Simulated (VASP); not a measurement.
## AlSi47 (charge −1): efg calculation (part 1 of 4)

The run: efg calculation of AlSi47 (defect cell, 48 atoms in the cell, total charge −1). Method and program: Kohn-Sham DFT of a periodic cell, PBE, VASP PAW PBE potentials, recommended, no spin polarisation (VASP 6.6.1).

The structure derives from an entry of the Crystallography Open Database. It belongs to a series of runs on one base structure; here: Al on a Si site, charge -1, host positions.

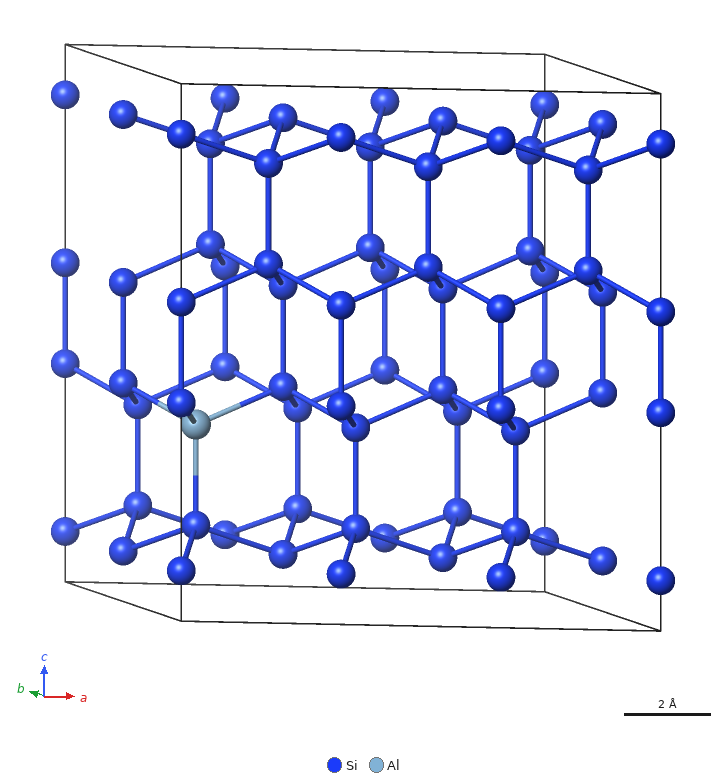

Figure 1. The structure (ball-and-stick view of the cell of the calculation, seen slightly off an axis). An atom can appear more than once, as a periodic image.

INCAR
```
  PREC = Accurate
  ENCUT = 520
  EDIFF = 1E-8
  ISMEAR = -1
  SIGMA = 0.01
  LREAL = Auto
  LASPH = True
  NELM = 100
  ALGO = Fast
  ISIF = 2
  LWAVE = False
  LCHARG = False
  GGA = PE
  LEFG = True
  NELECT = 192.0
  NBANDS = 126
```

KPOINTS
```
Automatic mesh
0
Gamma
  2 3 2
```

POSCAR
```
AlSi47
1.0
   11.3844000000      0.0000000000      0.0000000000
   -3.7948000000      6.5727864046      0.0000000000
    0.0000000000      0.0000000000     12.7099000000
Si Al
47 1
Direct
    0.0000000000      0.0000000000      0.4062000000
    0.0000000000      0.5000000000      0.4062000000
    0.3333333333      0.0000000000      0.4062000000
    0.3333333333      0.5000000000      0.4062000000
    0.6666666667      0.0000000000      0.4062000000
    0.6666666667      0.5000000000      0.4062000000
    0.0000000000      0.0000000000      0.9062000000
    0.0000000000      0.5000000000      0.9062000000
    0.3333333333      0.0000000000      0.9062000000
    0.3333333333      0.5000000000      0.9062000000
    0.6666666667      0.0000000000      0.9062000000
    0.6666666667      0.5000000000      0.9062000000
    0.0000000000      0.0000000000      0.0938000000
    0.0000000000      0.5000000000      0.0938000000
    0.3333333333      0.0000000000      0.0938000000
    0.3333333333      0.5000000000      0.0938000000
    0.6666666667      0.0000000000      0.0938000000
    0.6666666667      0.5000000000      0.0938000000
    0.0000000000      0.0000000000      0.5938000000
    0.0000000000      0.5000000000      0.5938000000
    0.3333333333      0.0000000000      0.5938000000
    0.3333333333      0.5000000000      0.5938000000
    0.6666666667      0.0000000000      0.5938000000
    0.6666666667      0.5000000000      0.5938000000
    0.1111111111      0.8333333334      0.3437000000
    0.4444444444      0.3333333334      0.3437000000
    0.4444444444      0.8333333334      0.3437000000
    0.7777777778      0.3333333334      0.3437000000
    0.7777777778      0.8333333334      0.3437000000
    0.2222222222      0.1666666666      0.8437000000
    0.2222222222      0.6666666666      0.8437000000
    0.5555555556      0.1666666666      0.8437000000
    0.5555555556      0.6666666666      0.8437000000
    0.8888888889      0.1666666666      0.8437000000
    0.8888888889      0.6666666666      0.8437000000
    0.1111111111      0.3333333334      0.1563000000
    0.1111111111      0.8333333334      0.1563000000
    0.4444444444      0.3333333334      0.1563000000
    0.4444444444      0.8333333334      0.1563000000
    0.7777777778      0.3333333334      0.1563000000
    0.7777777778      0.8333333334      0.1563000000
    0.2222222222      0.1666666666      0.6563000000
    0.2222222222      0.6666666666      0.6563000000
    0.5555555556      0.1666666666      0.6563000000
    0.5555555556      0.6666666666      0.6563000000
    0.8888888889      0.1666666666      0.6563000000
    0.8888888889      0.6666666666      0.6563000000
    0.1111111111      0.3333333334      0.3437000000
```

Command:
```bash
cat potpaw_PBE.64/Si/POTCAR potpaw_PBE.64/Al/POTCAR > POTCAR
mpirun -np 1 vasp_std > vasp.out
```

OSZICAR
```
N       E                     dE             d eps       ncg     rms          rms(c)
DAV:   1     0.514625384028E+03    0.51463E+03   -0.73463E+04  2016   0.126E+03
DAV:   2    -0.202829447629E+03   -0.71745E+03   -0.67703E+03  2414   0.182E+02
DAV:   3    -0.254606068327E+03   -0.51777E+02   -0.50841E+02  2512   0.428E+01
DAV:   4    -0.255879864645E+03   -0.12738E+01   -0.12656E+01  2456   0.825E+00
DAV:   5    -0.255922429258E+03   -0.42565E-01   -0.42495E-01  2496   0.142E+00    0.243E+01
RMM:   6    -0.252158779451E+03    0.37636E+01   -0.23315E+00  2075   0.259E+00    0.148E+01
RMM:   7    -0.250706095645E+03    0.14527E+01   -0.56340E+00  2369   0.407E+00    0.111E+00
RMM:   8    -0.250714965596E+03   -0.88700E-02   -0.57748E-01  2243   0.161E+00    0.475E-01
RMM:   9    -0.250728916469E+03   -0.13951E-01   -0.13683E-01  2469   0.735E-01    0.462E-01
RMM:  10    -0.250731122034E+03   -0.22056E-02   -0.21381E-02  2496   0.336E-01    0.464E-01
RMM:  11    -0.250732971343E+03   -0.18493E-02   -0.72738E-03  2455   0.186E-01    0.397E-01
RMM:  12    -0.250733437796E+03   -0.46645E-03   -0.19323E-02  2632   0.238E-01    0.398E-01
RMM:  13    -0.250733279427E+03    0.15837E-03   -0.12940E-03  2312   0.833E-02    0.196E-01
RMM:  14    -0.250733425970E+03   -0.14654E-03   -0.53327E-04  2396   0.476E-02    0.315E-01
RMM:  15    -0.250733173786E+03    0.25218E-03   -0.10210E-03  2583   0.512E-02    0.593E-02
RMM:  16    -0.250733197712E+03   -0.23925E-04   -0.78857E-05  2323   0.203E-02    0.700E-02
RMM:  17    -0.250733201643E+03   -0.39315E-05   -0.15383E-05  2414   0.914E-03    0.724E-02
RMM:  18    -0.250733200517E+03    0.11263E-05   -0.34695E-06  2639   0.391E-03    0.661E-02
RMM:  19    -0.250733185798E+03    0.14719E-04   -0.50698E-05  3221   0.962E-03    0.293E-02
RMM:  20    -0.250733181934E+03    0.38642E-05   -0.73013E-06  2524   0.446E-03    0.187E-02
RMM:  21    -0.250733180673E+03    0.12610E-05   -0.11622E-05  2576   0.447E-03    0.457E-03
RMM:  22    -0.250733180750E+03   -0.77525E-07   -0.13681E-06  2482   0.240E-03    0.334E-03
RMM:  23    -0.250733180841E+03   -0.90728E-07   -0.60513E-07  2388   0.137E-03    0.223E-03
RMM:  24    -0.250733181095E+03   -0.25425E-06   -0.30108E-07  2333   0.111E-03    0.990E-04
RMM:  25    -0.250733181199E+03   -0.10344E-06   -0.16263E-07  2419   0.703E-04    0.866E-04
RMM:  26    -0.250733181211E+03   -0.12140E-07   -0.27932E-08  1798   0.380E-04    0.858E-04
RMM:  27    -0.250733181286E+03   -0.75646E-07   -0.17236E-08  1528   0.264E-04    0.174E-04
RMM:  28    -0.250733181295E+03   -0.86620E-08   -0.23656E-09  1350   0.106E-04
   1 F= -.25073318E+03 E0= -.25073318E+03  d E =-.364738E-08
```

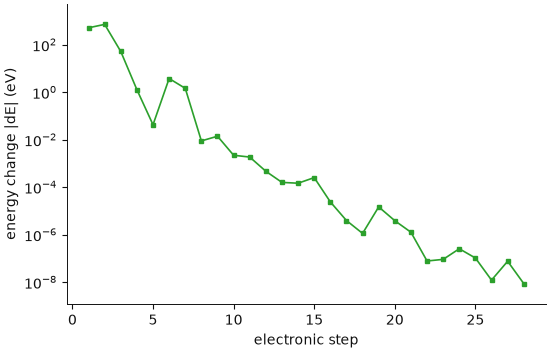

Figure 2. Convergence of the self-consistent field: energy change |dE| against the electronic step. It takes 28 electronic steps. The density is held fixed in the first few steps, and dE rises again when its update begins.

Parts of OUTCAR
```
PREC = Accurate
   ENCUT = 520
   EDIFF = 1E-8
   ISMEAR = -1
   LREAL = Auto
   LASPH = True
   NELM = 100
   ISIF = 2
   GGA = PE
   NELECT = 192.0

 ion  position               nearest neighbor table
   1  0.000  0.000  0.406-  25 2.33  29 2.33  48 2.33  19 2.38
   2  0.000  0.500  0.406-  48 2.33  28 2.33  25 2.33  20 2.38
   3  0.333  0.000  0.406-  27 2.33  25 2.33  26 2.33  21 2.38
   4  0.333  0.500  0.406-  26 2.33  48 2.33  27 2.33  22 2.38
   5  0.667  0.000  0.406-  29 2.33  28 2.33  27 2.33  23 2.38
   6  0.667  0.500  0.406-  28 2.33  29 2.33  26 2.33  24 2.38
   7  0.000  0.000  0.906-  34 2.33  30 2.33  35 2.33  13 2.38
   8  0.000  0.500  0.906-  35 2.33  31 2.33  34 2.33  14 2.38
   9  0.333  0.000  0.906-  30 2.33  31 2.33  32 2.33  15 2.38
  10  0.333  0.500  0.906-  31 2.33  30 2.33  33 2.33  16 2.38
  11  0.667  0.000  0.906-  32 2.33  34 2.33  33 2.33  17 2.38
  12  0.667  0.500  0.906-  33 2.33  35 2.33  32 2.33  18 2.38
  13  0.000  0.000  0.094-  37 2.33  41 2.33  36 2.33   7 2.38
  14  0.000  0.500  0.094-  36 2.33  40 2.33  37 2.33   8 2.38
  15  0.333  0.000  0.094-  39 2.33  37 2.33  38 2.33   9 2.38
  16  0.333  0.500  0.094-  38 2.33  36 2.33  39 2.33  10 2.38
  17  0.667  0.000  0.094-  41 2.33  40 2.33  39 2.33  11 2.38
  18  0.667  0.500  0.094-  40 2.33  41 2.33  38 2.33  12 2.38
  19  0.000  0.000  0.594-  46 2.33  42 2.33  47 2.33   1 2.38
  20  0.000  0.500  0.594-  47 2.33  43 2.33  46 2.33   2 2.38
  21  0.333  0.000  0.594-  42 2.33  43 2.33  44 2.33   3 2.38
  22  0.333  0.500  0.594-  43 2.33  42 2.33  45 2.33   4 2.38
  23  0.667  0.000  0.594-  44 2.33  46 2.33  45 2.33   5 2.38
  24  0.667  0.500  0.594-  45 2.33  47 2.33  44 2.33   6 2.38
  25  0.111  0.833  0.344-   1 2.33   3 2.33   2 2.33  37 2.38
  26  0.444  0.333  0.344-   4 2.33   3 2.33   6 2.33  38 2.38
  27  0.444  0.833  0.344-   3 2.33   4 2.33   5 2.33  39 2.38
  28  0.778  0.333  0.344-   6 2.33   2 2.33   5 2.33  40 2.38
  29  0.778  0.833  0.344-   5 2.33   1 2.33   6 2.33  41 2.38
  30  0.222  0.167  0.844-   9 2.33   7 2.33  10 2.33  42 2.38
  31  0.222  0.667  0.844-  10 2.33   8 2.33   9 2.33  43 2.38
  32  0.556  0.167  0.844-  11 2.33  12 2.33   9 2.33  44 2.38
  33  0.556  0.667  0.844-  12 2.33  11 2.33  10 2.33  45 2.38
  34  0.889  0.167  0.844-   7 2.33  11 2.33   8 2.33  46 2.38
  35  0.889  0.667  0.844-   8 2.33  12 2.33   7 2.33  47 2.38
  36  0.111  0.333  0.156-  14 2.33  16 2.33  13 2.33  48 2.38
  37  0.111  0.833  0.156-  13 2.33  15 2.33  14 2.33  25 2.38
  38  0.444  0.333  0.156-  16 2.33  15 2.33  18 2.33  26 2.38
  39  0.444  0.833  0.156-  15 2.33  16 2.33  17 2.33  27 2.38
  40  0.778  0.333  0.156-  18 2.33  14 2.33  17 2.33  28 2.38
  41  0.778  0.833  0.156-  17 2.33  13 2.33  18 2.33  29 2.38
  42  0.222  0.167  0.656-  21 2.33  19 2.33  22 2.33  30 2.38
  43  0.222  0.667  0.656-  22 2.33  20 2.33  21 2.33  31 2.38
  44  0.556  0.167  0.656-  23 2.33  24 2.33  21 2.33  32 2.38
  45  0.556  0.667  0.656-  24 2.33  23 2.33  22 2.33  33 2.38
  46  0.889  0.167  0.656-  19 2.33  23 2.33  20 2.33  34 2.38
  47  0.889  0.667  0.656-  20 2.33  24 2.33  19 2.33  35 2.38
  48  0.111  0.333  0.344-   2 2.33   4 2.33   1 2.33  36 2.38

  Warning from LATTYP: Monoclinic adjustment (A1->A3, A2->A1, A3->A2)!
  Warning from LATTYP: Got some problem with cell dimensions!
  Tried to take original basis but could not verify dimensions!
  LATTYP: Found a simple monoclinic cell.
 ALAT       =     7.5896000000
 B/A-ratio  =     1.6746468852
 C/A-ratio  =     1.3228756555
 COS(beta)  =    -0.1889822365

  Lattice vectors:

 A1 = (  -3.7948000000,   6.5727864046,   0.0000000000)
 A2 = (   0.0000000000,   0.0000000000, -12.7099000000)
 A3 = (  -7.5896000000,  -6.5727864046,   0.0000000000)

Analysis of symmetry for initial positions (statically):
=====================================================================
 Subroutine PRICEL returns:
 Original cell was already a primitive cell.

 Routine SETGRP: Setting up the symmetry group for a
 simple monoclinic supercell.

 Subroutine GETGRP returns: Found  1 space group operations
 (whereof  1 operations were pure point group operations)
 out of a pool of  4 trial point group operations.

The static configuration has the point symmetry C_1 .

Analysis of symmetry for dynamics (positions and initial velocities):
=====================================================================
 Subroutine PRICEL returns:
 Original cell was already a primitive cell.

 Routine SETGRP: Setting up the symmetry group for a
 simple monoclinic supercell.

 Subroutine GETGRP returns: Found  1 space group operations
 (whereof  1 operations were pure point group operations)
 out of a pool of  4 trial point group operations.

The dynamic configuration has the point symmetry C_1 .

 Subroutine INISYM returns: Found  1 space group operations
 (whereof  1 operations are pure point group operations),
 and found     1 'primitive' translations

----------------------------------------------------------------------------------------

                                     Primitive cell

  volume of cell :     951.0466

  direct lattice vectors                    reciprocal lattice vectors
    11.384400000  0.000000000  0.000000000     0.087839500  0.050714159  0.000000000
    -3.794800000  6.572786405  0.000000000     0.000000000  0.152142476  0.000000000
     0.000000000  0.000000000 12.709900000     0.000000000  0.000000000  0.078678825

  length of vectors
    11.384400000  7.589600000 12.709900000     0.101428318  0.152142476  0.078678825

  position of ions in fractional coordinates (direct lattice)
     0.000000000  0.000000000  0.406200000
     0.000000000  0.500000000  0.406200000
     0.333333333  0.000000000  0.406200000
     0.333333333  0.500000000  0.406200000
     0.666666667  0.000000000  0.406200000
     0.666666667  0.500000000  0.406200000
     0.000000000  0.000000000  0.906200000
     0.000000000  0.500000000  0.906200000
     0.333333333  0.000000000  0.906200000
     0.333333333  0.500000000  0.906200000
     0.666666667  0.000000000  0.906200000
     0.666666667  0.500000000  0.906200000
     0.000000000  0.000000000  0.093800000
     0.000000000  0.500000000  0.093800000
     0.333333333  0.000000000  0.093800000
     0.333333333  0.500000000  0.093800000
     0.666666667  0.000000000  0.093800000
     0.666666667  0.500000000  0.093800000
     0.000000000  0.000000000  0.593800000
     0.000000000  0.500000000  0.593800000
     0.333333333  0.000000000  0.593800000
     0.333333333  0.500000000  0.593800000
     0.666666667  0.000000000  0.593800000
     0.666666667  0.500000000  0.593800000
     0.111111111  0.833333333  0.343700000
     0.444444444  0.333333333  0.343700000
     0.444444444  0.833333333  0.343700000
     0.777777778  0.333333333  0.343700000
     0.777777778  0.833333333  0.343700000
     0.222222222  0.166666667  0.843700000
     0.222222222  0.666666667  0.843700000
     0.555555556  0.166666667  0.843700000
     0.555555556  0.666666667  0.843700000
     0.888888889  0.166666667  0.843700000
     0.888888889  0.666666667  0.843700000
     0.111111111  0.333333333  0.156300000
     0.111111111  0.833333333  0.156300000
     0.444444444  0.333333333  0.156300000
     0.444444444  0.833333333  0.156300000
     0.777777778  0.333333333  0.156300000
     0.777777778  0.833333333  0.156300000
     0.222222222  0.166666667  0.656300000
     0.222222222  0.666666667  0.656300000
     0.555555556  0.166666667  0.656300000
     0.555555556  0.666666667  0.656300000
     0.888888889  0.166666667  0.656300000
     0.888888889  0.666666667  0.656300000
     0.111111111  0.333333333  0.343700000

  ion indices of the primitive-cell ions
   primitive index   ion index
                 1           1
                 2           2
                 3           3
                 4           4
                 5           5
                 6           6
                 7           7
                 8           8
                 9           9
                10          10
                11          11
                12          12
                13          13
                14          14
                15          15
                16          16
                17          17
                18          18
                19          19
                20          20
                21          21
                22          22
                23          23
                24          24
                25          25
                26          26
                27          27
                28          28
                29          29
                30          30
                31          31
                32          32
                33          33
                34          34
                35          35
                36          36
                37          37
                38          38
                39          39
                40          40
                41          41
                42          42
                43          43
                44          44
                45          45
                46          46
                47          47
                48          48

----------------------------------------------------------------------------------------

 KPOINTS: Automatic mesh

Automatic generation of k-mesh.
 Grid dimensions read from file:
 generate k-points for:    2    3    2

 Generating k-lattice:

  Cartesian coordinates                     Fractional coordinates (reciprocal lattice)
     0.043919750  0.025357079  0.000000000     0.500000000  0.000000000  0.000000000
     0.000000000  0.050714159  0.000000000     0.000000000  0.333333333  0.000000000
     0.000000000  0.000000000  0.039339413     0.000000000  0.000000000  0.500000000

  Length of vectors
     0.050714159  0.050714159  0.039339413

  Shift w.r.t. Gamma in fractional coordinates (k-lattice)
     0.000000000  0.000000000  0.000000000

 -----------------------------------------------------------------------------
|                                                                             |
|           W    W    AA    RRRRR   N    N  II  N    N   GGGG   !!!           |
|           W    W   A  A   R    R  NN   N  II  NN   N  G    G  !!!           |
|           W    W  A    A  R    R  N N  N  II  N N  N  G       !!!           |
|           W WW W  AAAAAA  RRRRR   N  N N  II  N  N N  G  GGG   !            |
|           WW  WW  A    A  R   R   N   NN  II  N   NN  G    G                |
|           W    W  A    A  R    R  N    N  II  N    N   GGGG   !!!           |
|                                                                             |
|     Your reciprocal lattice and k-lattice belong to different lattice       |
|     classes:                                                                |
|                                                                             |
|        The reciprocal lattice is simple monoclinic,                         |
|        whereas your k-lattice is hexagonal.                                 |
|                                                                             |
|     Results are often still useful ...                                      |
|                                                                             |
```

Run time: the VASP run behind this (48 atoms in its input) took 51 min of wall time on one MPI rank of Intel Xeon Platinum 8375C (Ice Lake). The machine was shared, so the time is rough.
